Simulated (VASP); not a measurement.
# Electron bands of CaF₂, by element

Fluorite (CaF₂) in the cubic space group Fm3̄m, with a = 5.338 Å. Computed with LDA in VASP (a plane-wave cutoff of 460 eV and 8 × 8 × 8 k-points). The size of the dots shows how much of each state lies on each element, as shares of the weight projected on atoms.

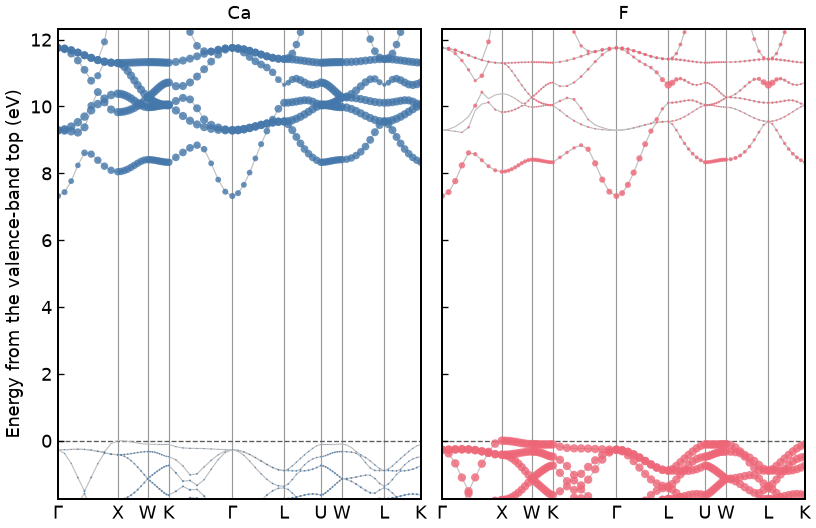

At the valence-band top, at X, nearly all of the weight lies on F. At the conduction-band bottom, at Γ, 52 % of the weight lies on Ca and 48 % on F. Along this path the valence-band top lies at X and the conduction-band bottom at Γ. The gap between them is 7.32 eV and indirect; the smallest vertical gap is 7.59 eV, at Γ. Gaps from LDA tend to fall short of measured ones, often by a third or more.

The run (VASP, SCF and bands, LDA, CaF2, 3 atoms, k-mesh 8×8×8, cutoff 460 eV) took 51 s on 4 MPI ranks of AMD EPYC 7R43 (Zen 3), shared host.
